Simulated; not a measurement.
Single-point calculation, with input and output: O (part 1 of 2)

- system: O (C2/m, 4 atoms in the cell)
- method: DFT, PBE, PAW with the program's default frozen-core files, scalar-relativistic

The structure derives from a Materials Project entry. It belongs to a series of runs on one base structure; here: moments marked - in ++-- held at 150 degrees to the others, PAW files. Figures and captions count atoms from 1; the log counts them from 0 in places.

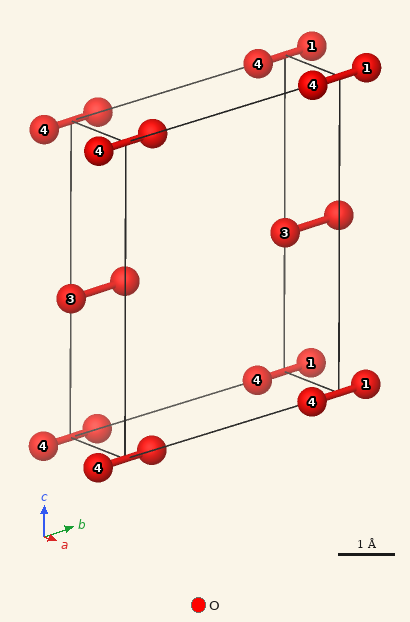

*The input geometry (ball-and-stick view of the cell of the calculation, seen slightly off an axis; atoms are numbered from 1 in the order of the input).*

Input:
```yaml
crystal:
  lattice:
    - [2.8514028533, -1.66241594, 0.0]
    - [0.4569114499, -1.66241594, 3.6470501824]
    - [-2.8514028533, -4.98724782, 0.0]
  atoms:
    - { symbol: O, position: [0.882606725, 0.15557402, 0.987273085], spin: 0.6, spin_axis: [0.0, 0.0, 1.0] }
    - { symbol: O, position: [0.382606725, 0.15557402, 0.487273085], spin: 0.6, spin_axis: [0.0, 0.0, 1.0] }
    - { symbol: O, position: [0.617393275, 0.84442598, 0.512726915], spin: 0.6, spin_axis: [0.5, 0.0, -0.8660254] }
    - { symbol: O, position: [0.117393275, 0.84442598, 0.012726915], spin: 0.6, spin_axis: [0.5, 0.0, -0.8660254] }
magnetization:
  noncollinear: true
  spin_locking: { lock_directions: true }
kpoints:
  mp_grid: { grid: [8, 7, 5] }
scf:
  occupations: { method: fermi_dirac, width: 0.05 }
  max_iter: 150
  lower_state_search: "off"
hamiltonian:
  xc: pbe
  pseudopotentials: { kind: paw }
output:
  eigenvalues: false
  write_density: true
  write_potential: true
  elf: true
  volumetric_format: npy
```

Launched with:
```bash
dft run input.yaml --threads 2 --pin off --max-ram 6144MiB --backend cpu --events-out ev --progress --plain --runs-dir out
```

Output:
```
settings of this run that can trade accuracy for cost: output.eigenvalues: false. Do not mix this run's numbers with those of runs without the same settings; the input reference describes each key
Engine: dft, aarch64-unknown-linux-gnu
Pseudopotentials: kind: paw
Pseudopotential: O, paw, valence charge 6, recommended cutoff 420 eV (normal), O.paw
Functional definition: PBE
  parameter kappa = 0.804
  parameter beta = 0.06672455060314922
  exchange = pbe_x(kappa = kappa, mu = beta*pi^2/3)
  correlation = pbe_c(beta = beta)
Crystal: 4 atoms, lattice volume = 69.151 Å³
Basis set: ecut = 420 eV, 1355 PW (Γ)
Bands: 32, of which v1, the nominal top of the filled ones, is band 24 counted from 1 (23 counted from 0)
Symmetry: 4 space group operations + 4 with time reversal
Moments: of one size on atoms that these operations exchange, one fixing the others by the rotation that the starting moments gave each, and all in one plane where the starting moments lie in one or along one axis (crystal.symmetry.detect: false holds none)
k-points: 141 of 280
Non-local potential: O, projectors of the file, l = 0: 2, l = 1: 2, l = 2: 1
PAW form: soft (Blöchl's): semilocal exchange-correlation on the pseudo side does not see the compensation charge
PAW one-centre angular grid: O, 110 points (default); XC on 64 Gauss nodes
Initial density: superposition of atomic densities (chi_scale 0.1, normalization cell)
Starting moments: Σ|m| = 2.4 μB on 4 of 4 sites
Initial wavefunctions: pseudopotential atomic-orbital guess
Functional: x = pbe(κ = 0.804, μ = 0.2195149727645171), c = pbe(β = 0.06672455060314922)
SCF iter   1: F=-2258.132698 eV  HF=-2258.402447 eV  |F-HF|=2.70e-1  |Δ(HF+E_count)|=         —  Δρ=6.52e-2  dr2=1.08e0  dr2_m=8.64e-1  ethr=3.10e-3  |M|=1.49e0 ∫|m|=1.67e0 μB  |m|>n=0.0e0 m-floor=0.0e0 τ_xc=2.7e-2 mc-row=0.0e0  β_m=0.30  ⟨swp⟩=5.5  Hψ=17731  notcnv=0
preconditioner: auto → none  [metal: Δε(μ)=0.000 eV  Ē_g=11.359 eV  σ=0.050 eV  W_gap=0.00  n_scr=12 (ndim 8)  ℏωp=20.0 eV  f_vac=0.169  D(μ)=12.97/eV (n_scr^D=222)]
SCF iter   2: F=-2258.475170 eV  HF=-2258.278269 eV  |F-HF|=1.97e-1  |Δ(HF+E_count)|=   1.24e-1  Δρ=5.65e-2  dr2=3.37e-1  dr2_m=8.21e-1  ethr=3.10e-3  |M|=1.95e0 ∫|m|=2.06e0 μB  |m|>n=0.0e0 m-floor=0.0e0 τ_xc=3.2e-2 mc-row=0.0e0  β_m=0.65  ⟨swp⟩=3.0  Hψ=8366  notcnv=0
SCF iter   3: F=-2258.968060 eV  HF=-2258.920335 eV  |F-HF|=4.77e-2  |Δ(HF+E_count)|=   6.42e-1  Δρ=2.37e-2  dr2=1.45e-3  dr2_m=1.08e-1  ethr=1.40e-3  |M|=2.88e0 ∫|m|=2.92e0 μB  |m|>n=0.0e0 m-floor=0.0e0 τ_xc=3.1e-2 mc-row=0.0e0  β_m=0.77  ⟨swp⟩=2.4  Hψ=8831  notcnv=0
SCF iter   4: F=-2259.245679 eV  HF=-2259.211609 eV  |F-HF|=3.41e-2  |Δ(HF+E_count)|=   2.91e-1  Δρ=1.91e-2  dr2=6.59e-4  dr2_m=6.20e-2  ethr=6.02e-6  |M|=3.36e0 ∫|m|=3.39e0 μB  |m|>n=0.0e0 m-floor=0.0e0 τ_xc=3.2e-2 mc-row=0.0e0  β_m=0.89  ⟨swp⟩=2.6  Hψ=10287  notcnv=0
SCF iter   5: F=-2259.306695 eV  HF=-2259.261713 eV  |F-HF|=4.50e-2  |Δ(HF+E_count)|=   5.01e-2  Δρ=2.25e-2  dr2=4.21e-4  dr2_m=8.57e-2  ethr=2.75e-6  |M|=3.53e0 ∫|m|=3.57e0 μB  |m|>n=0.0e0 m-floor=0.0e0 τ_xc=3.3e-2 mc-row=0.0e0  β_m=0.94  ⟨swp⟩=2.0  Hψ=7952  notcnv=0
SCF iter   6: F=-2259.345870 eV  HF=-2259.297567 eV  |F-HF|=4.83e-2  |Δ(HF+E_count)|=   3.59e-2  Δρ=2.34e-2  dr2=6.37e-4  dr2_m=9.30e-2  ethr=1.76e-6  |M|=3.62e0 ∫|m|=3.65e0 μB  |m|>n=0.0e0 m-floor=0.0e0 τ_xc=3.4e-2 mc-row=0.0e0  β_m=0.97  ⟨swp⟩=2.0  Hψ=7854  notcnv=0
SCF iter   7: F=-2259.277080 eV  HF=-2259.232517 eV  |F-HF|=4.46e-2  |Δ(HF+E_count)|=   6.50e-2  Δρ=2.37e-2  dr2=4.25e-3  dr2_m=9.54e-2  ethr=1.76e-6  |M|=3.51e0 ∫|m|=3.54e0 μB  |m|>n=0.0e0 m-floor=0.0e0 τ_xc=3.4e-2 mc-row=0.0e0  β_m=0.28  ⟨swp⟩=3.2  Hψ=10564  notcnv=0
SCF iter   8: F=-2259.166820 eV  HF=-2259.142861 eV  |F-HF|=2.40e-2  |Δ(HF+E_count)|=   8.97e-2  Δρ=1.50e-2  dr2=1.17e-3  dr2_m=3.97e-2  ethr=1.76e-6  |M|=3.16e0 ∫|m|=3.19e0 μB  |m|>n=0.0e0 m-floor=0.0e0 τ_xc=3.4e-2 mc-row=0.0e0  β_m=0.39  ⟨swp⟩=3.2  Hψ=11103  notcnv=0
SCF iter   9: F=-2258.984461 eV  HF=-2258.984297 eV  |F-HF|=1.64e-4  |Δ(HF+E_count)|=   1.59e-1  Δρ=2.47e-3  dr2=4.11e-4  dr2_m=1.06e-3  ethr=1.76e-6  |M|=2.41e0 ∫|m|=2.45e0 μB  |m|>n=0.0e0 m-floor=0.0e0 τ_xc=2.3e-2 mc-row=0.0e0  β_m=0.59  ⟨swp⟩=3.5  Hψ=12462  notcnv=0
SCF iter  10: F=-2258.993643 eV  HF=-2258.993339 eV  |F-HF|=3.04e-4  |Δ(HF+E_count)|=   9.04e-3  Δρ=1.78e-3  dr2=2.30e-5  dr2_m=5.38e-4  ethr=1.71e-6  |M|=2.53e0 ∫|m|=2.56e0 μB  |m|>n=0.0e0 m-floor=0.0e0 τ_xc=2.3e-2 mc-row=0.0e0  β_m=0.78  ⟨swp⟩=2.0  Hψ=8042  notcnv=0
SCF iter  11: F=-2258.981209 eV  HF=-2258.981192 eV  |F-HF|=1.66e-5  |Δ(HF+E_count)|=   1.21e-2  Δρ=4.16e-4  dr2=5.36e-6  dr2_m=2.97e-5  ethr=9.59e-8  |M|=2.47e0 ∫|m|=2.50e0 μB  |m|>n=0.0e0 m-floor=0.0e0 τ_xc=2.3e-2 mc-row=0.0e0  β_m=0.86  ⟨swp⟩=2.0  Hψ=8106  notcnv=0
SCF iter  12: F=-2258.977492 eV  HF=-2258.977492 eV  |F-HF|=3.33e-8  |Δ(HF+E_count)|=   3.70e-3  Δρ=3.62e-5  dr2=3.28e-7  dr2_m=1.54e-7  ethr=2.23e-8  |M|=2.45e0 ∫|m|=2.48e0 μB  |m|>n=0.0e0 m-floor=0.0e0 τ_xc=2.2e-2 mc-row=0.0e0  β_m=0.81  ⟨swp⟩=2.0  Hψ=7974  notcnv=0
SCF iter  13: F=-2258.977298 eV  HF=-2258.977298 eV  |F-HF|=5.18e-8  |Δ(HF+E_count)|=   1.94e-4  Δρ=2.47e-5  dr2=3.67e-9  dr2_m=1.05e-7  ethr=4.17e-10  |M|=2.45e0 ∫|m|=2.48e0 μB  |m|>n=0.0e0 m-floor=0.0e0 τ_xc=2.2e-2 mc-row=0.0e0  β_m=0.89  ⟨swp⟩=3.0  Hψ=10034  notcnv=0
SCF iter  14: F=-2258.977132 eV  HF=-2258.977132 eV  |F-HF|=4.32e-9  |Δ(HF+E_count)|=   1.66e-4  Δρ=6.49e-6  dr2=2.62e-10  dr2_m=7.25e-9  ethr=1.53e-11  |M|=2.45e0 ∫|m|=2.48e0 μB  |m|>n=0.0e0 m-floor=0.0e0 τ_xc=2.2e-2 mc-row=0.0e0  β_m=0.95  ⟨swp⟩=3.0  Hψ=11975  notcnv=0
SCF iter  15: F=-2258.977147 eV  HF=-2258.977147 eV  |F-HF|=1.15e-9  |Δ(HF+E_count)|=   1.47e-5  Δρ=3.62e-6  dr2=5.48e-10  dr2_m=2.27e-9  ethr=1.09e-12  |M|=2.45e0 ∫|m|=2.48e0 μB  |m|>n=0.0e0 m-floor=0.0e0 τ_xc=2.2e-2 mc-row=0.0e0  ⟨swp⟩=1.0  Hψ=16104  notcnv=0
Constraint outer step 1 at iter 15: max|Δm| = 2.94e-1 μB  λ_eff = 1.000 eV/μB²  [c0 t0: gradient δμ = +5.885e-1 eV/μB]
Mixer restart at iter 15: flushing history
SCF iter  16: F=-2259.934776 eV  HF=-2259.270857 eV  |F-HF|=6.64e-1  |Δ(HF+E_count)|=         —  Δρ=9.54e-2  dr2=6.85e-3  dr2_m=1.55e0  ethr=1.09e-12  |M|=6.71e-1 ∫|m|=1.96e0 μB  |m|>n=0.0e0 m-floor=0.0e0 τ_xc=3.7e-2 mc-row=0.0e0  β_m=0.95  ⟨swp⟩=7.7  Hψ=29550  notcnv=0
SCF iter  17: F=-2259.296980 eV  HF=-2259.103412 eV  |F-HF|=1.94e-1  |Δ(HF+E_count)|=   1.67e-1  Δρ=4.73e-2  dr2=7.55e-3  dr2_m=3.81e-1  ethr=2.86e-5  |M|=8.46e-3 ∫|m|=2.48e0 μB  |m|>n=0.0e0 m-floor=0.0e0 τ_xc=3.5e-2 mc-row=0.0e0  β_m=0.02  ⟨swp⟩=2.7  Hψ=10508  notcnv=0
SCF iter  18: F=-2259.288251 eV  HF=-2259.105370 eV  |F-HF|=1.83e-1  |Δ(HF+E_count)|=   1.96e-3  Δρ=4.59e-2  dr2=6.73e-3  dr2_m=3.59e-1  ethr=2.86e-5  |M|=8.22e-3 ∫|m|=2.48e0 μB  |m|>n=0.0e0 m-floor=0.0e0 τ_xc=3.5e-2 mc-row=0.0e0  β_m=0.03  ⟨swp⟩=1.0  Hψ=4556  notcnv=0
SCF iter  19: F=-2259.292671 eV  HF=-2259.117934 eV  |F-HF|=1.75e-1  |Δ(HF+E_count)|=   1.26e-2  Δρ=4.50e-2  dr2=5.02e-3  dr2_m=3.45e-1  ethr=2.80e-5  |M|=7.50e-3 ∫|m|=2.48e0 μB  |m|>n=0.0e0 m-floor=0.0e0 τ_xc=3.5e-2 mc-row=0.0e0  β_m=0.03  ⟨swp⟩=1.0  Hψ=4512  notcnv=0
SCF iter  20: F=-2259.282176 eV  HF=-2259.112810 eV  |F-HF|=1.69e-1  |Δ(HF+E_count)|=   5.12e-3  Δρ=4.41e-2  dr2=4.36e-3  dr2_m=3.34e-1  ethr=2.09e-5  |M|=7.83e-3 ∫|m|=2.48e0 μB  |m|>n=0.0e0 m-floor=0.0e0 τ_xc=3.6e-2 mc-row=0.0e0  β_m=0.04  ⟨swp⟩=2.5  Hψ=9138  notcnv=0
SCF iter  21: F=-2259.318993 eV  HF=-2259.172617 eV  |F-HF|=1.46e-1  |Δ(HF+E_count)|=   5.98e-2  Δρ=4.23e-2  dr2=2.12e-3  dr2_m=3.05e-1  ethr=1.82e-5  |M|=5.00e-3 ∫|m|=2.50e0 μB  |m|>n=0.0e0 m-floor=0.0e0 τ_xc=3.2e-2 mc-row=0.0e0  β_m=0.03  ⟨swp⟩=2.3  Hψ=9083  notcnv=0
SCF iter  22: F=-2259.253940 eV  HF=-2259.179152 eV  |F-HF|=7.48e-2  |Δ(HF+E_count)|=   6.53e-3  Δρ=3.14e-2  dr2=2.27e-3  dr2_m=1.69e-1  ethr=8.83e-6  |M|=2.66e-3 ∫|m|=2.53e0 μB  |m|>n=0.0e0 m-floor=0.0e0 τ_xc=3.2e-2 mc-row=0.0e0  β_m=0.03  ⟨swp⟩=2.0  Hψ=9024  notcnv=0
SCF iter  23: F=-2259.137533 eV  HF=-2259.125633 eV  |F-HF|=1.19e-2  |Δ(HF+E_count)|=   5.35e-2  Δρ=1.22e-2  dr2=4.37e-4  dr2_m=2.67e-2  ethr=8.83e-6  |M|=2.71e-3 ∫|m|=2.55e0 μB  |m|>n=0.0e0 m-floor=0.0e0 τ_xc=2.4e-2 mc-row=0.0e0  β_m=0.09  ⟨swp⟩=2.5  Hψ=10489  notcnv=0
SCF iter  24: F=-2259.038280 eV  HF=-2259.034148 eV  |F-HF|=4.13e-3  |Δ(HF+E_count)|=   9.15e-2  Δρ=6.64e-3  dr2=2.21e-4  dr2_m=7.59e-3  ethr=1.82e-6  |M|=1.79e-3 ∫|m|=2.58e0 μB  |m|>n=0.0e0 m-floor=0.0e0 τ_xc=2.3e-2 mc-row=0.0e0  β_m=0.55  ⟨swp⟩=3.0  Hψ=10764  notcnv=0
SCF iter  25: F=-2259.058639 eV  HF=-2259.058357 eV  |F-HF|=2.83e-4  |Δ(HF+E_count)|=   2.42e-2  Δρ=1.65e-3  dr2=2.18e-5  dr2_m=5.04e-4  ethr=9.20e-7  |M|=2.06e-3 ∫|m|=2.57e0 μB  |m|>n=0.0e0 m-floor=0.0e0 τ_xc=2.3e-2 mc-row=0.0e0  ⟨swp⟩=2.1  Hψ=9071  notcnv=0  defer=1
Constraint outer step 2 at iter 25: max|Δm| = 3.84e-2 μB  λ_eff = 1.000 eV/μB²  [c0 t0: secant δμ = -6.793e-2 eV/μB]
Mixer restart at iter 25: flushing history
SCF iter  26: F=-2259.060340 eV  HF=-2259.059868 eV  |F-HF|=4.72e-4  |Δ(HF+E_count)|=         —  Δρ=2.43e-3  dr2=1.89e-5  dr2_m=1.21e-3  ethr=9.07e-8  |M|=1.12e-3 ∫|m|=2.56e0 μB  |m|>n=0.0e0 m-floor=0.0e0 τ_xc=2.1e-2 mc-row=0.0e0  β_m=0.55  ⟨swp⟩=3.0  Hψ=11872  notcnv=0  defer=1
SCF iter  27: F=-2259.067433 eV  HF=-2259.067317 eV  |F-HF|=1.17e-4  |Δ(HF+E_count)|=   7.45e-3  Δρ=1.15e-3  dr2=2.67e-6  dr2_m=2.91e-4  ethr=7.87e-8  |M|=1.13e-3 ∫|m|=2.56e0 μB  |m|>n=0.0e0 m-floor=0.0e0 τ_xc=2.1e-2 mc-row=0.0e0  β_m=0.77  ⟨swp⟩=2.0  Hψ=7851  notcnv=0  defer=2
SCF iter  28: F=-2259.072331 eV  HF=-2259.072326 eV  |F-HF|=4.60e-6  |Δ(HF+E_count)|=   5.01e-3  Δρ=2.99e-4  dr2=4.83e-6  dr2_m=2.18e-5  ethr=1.11e-8  |M|=1.15e-3 ∫|m|=2.56e0 μB  |m|>n=0.0e0 m-floor=0.0e0 τ_xc=2.1e-2 mc-row=0.0e0  β_m=0.74  ⟨swp⟩=2.0  Hψ=7929  notcnv=0  defer=2
SCF iter  29: F=-2259.073863 eV  HF=-2259.073863 eV  |F-HF|=2.24e-7  |Δ(HF+E_count)|=   1.54e-3  Δρ=6.14e-5  dr2=9.59e-8  dr2_m=7.82e-7  ethr=4.17e-10  |M|=1.16e-3 ∫|m|=2.56e0 μB  |m|>n=0.0e0 m-floor=0.0e0 τ_xc=2.0e-2 mc-row=0.0e0  β_m=0.83  ⟨swp⟩=2.0  Hψ=14564  notcnv=0
SCF iter  30: F=-2259.074078 eV  HF=-2259.074078 eV  |F-HF|=3.10e-9  |Δ(HF+E_count)|=   2.15e-4  Δρ=7.53e-6  dr2=6.53e-10  dr2_m=1.03e-8  ethr=4.00e-10  |M|=1.16e-3 ∫|m|=2.56e0 μB  |m|>n=0.0e0 m-floor=0.0e0 τ_xc=2.0e-2 mc-row=0.0e0  ⟨swp⟩=3.0  Hψ=10696  notcnv=0
Constraint outer step 3 at iter 30: max|Δm| = 3.07e-2 μB  λ_eff = 2.000 eV/μB²  (escalated)  [c0 t0: gradient δμ = -6.138e-2 eV/μB]
Mixer restart at iter 30: flushing history
WARN: magnetisation constraint 0 stalled: max|Δm| = 3.07e-2 μB after 3.84e-2 (insufficient decrease); penalty doubled to λ_eff = 2.000 eV/μB² (escalation 1) — a constraint that keeps stalling ends the run as non-convergence; consider a larger constraint lambda
SCF iter  31: F=-2259.076003 eV  HF=-2259.075685 eV  |F-HF|=3.18e-4  |Δ(HF+E_count)|=         —  Δρ=1.93e-3  dr2=8.79e-6  dr2_m=8.92e-4  ethr=2.72e-12  |M|=3.85e-4 ∫|m|=2.55e0 μB  |m|>n=0.0e0 m-floor=0.0e0 τ_xc=1.7e-2 mc-row=0.0e0  β_m=0.83  ⟨swp⟩=7.2  Hψ=23921  notcnv=0  defer=39
SCF iter  32: F=-2259.083169 eV  HF=-2259.083157 eV  |F-HF|=1.15e-5  |Δ(HF+E_count)|=   7.47e-3  Δρ=3.56e-4  dr2=1.95e-7  dr2_m=3.31e-5  ethr=3.66e-8  |M|=4.19e-4 ∫|m|=2.55e0 μB  |m|>n=0.0e0 m-floor=0.0e0 τ_xc=1.6e-2 mc-row=0.0e0  β_m=0.91  ⟨swp⟩=2.0  Hψ=7857  notcnv=0  defer=41
SCF iter  33: F=-2259.084553 eV  HF=-2259.084553 eV  |F-HF|=2.00e-7  |Δ(HF+E_count)|=   1.40e-3  Δρ=7.84e-5  dr2=1.87e-7  dr2_m=1.08e-6  ethr=8.11e-10  |M|=4.24e-4 ∫|m|=2.55e0 μB  |m|>n=0.0e0 m-floor=0.0e0 τ_xc=1.6e-2 mc-row=0.0e0  ⟨swp⟩=3.0  Hψ=8807  notcnv=0  defer=41
Constraint outer step 4 at iter 33: max|Δm| = 2.43e-2 μB  λ_eff = 2.000 eV/μB²  [c0 t0: gradient δμ = -9.732e-2 eV/μB]
Mixer restart at iter 33: flushing history
SCF iter  34: F=-2259.085800 eV  HF=-2259.085591 eV  |F-HF|=2.09e-4  |Δ(HF+E_count)|=         —  Δρ=1.53e-3  dr2=6.04e-6  dr2_m=5.86e-4  ethr=7.79e-10  |M|=1.72e-4 ∫|m|=2.54e0 μB  |m|>n=0.0e0 m-floor=0.0e0 τ_xc=1.3e-2 mc-row=0.0e0  β_m=0.91  ⟨swp⟩=5.2  Hψ=17634  notcnv=0  defer=42
SCF iter  35: F=-2259.090819 eV  HF=-2259.090816 eV  |F-HF|=2.92e-6  |Δ(HF+E_count)|=   5.23e-3  Δρ=2.26e-4  dr2=4.36e-7  dr2_m=9.67e-6  ethr=2.52e-8  |M|=1.85e-4 ∫|m|=2.54e0 μB  |m|>n=0.0e0 m-floor=0.0e0 τ_xc=1.3e-2 mc-row=0.0e0  β_m=0.96  ⟨swp⟩=2.2  Hψ=9450  notcnv=0  defer=1
SCF iter  36: F=-2259.091233 eV  HF=-2259.091233 eV  |F-HF|=2.68e-7  |Δ(HF+E_count)|=   4.17e-4  Δρ=6.06e-5  dr2=5.65e-7  dr2_m=6.33e-7  ethr=1.82e-9  |M|=1.85e-4 ∫|m|=2.54e0 μB  |m|>n=0.0e0 m-floor=0.0e0 τ_xc=1.3e-2 mc-row=0.0e0  ⟨swp⟩=3.0  Hψ=8344  notcnv=0  defer=1
Constraint outer step 5 at iter 36: max|Δm| = 1.92e-2 μB  λ_eff = 2.000 eV/μB²  [c0 t0: clipped δμ = -3.071e-1 eV/μB]
Mixer restart at iter 36: flushing history
```

The run behind this (4 atoms in its input) took 2.9 min of wall time on 2 threads of Arm Neoverse V1, with a peak memory of 0.7 GiB. The host was shared, and the program was a development build.
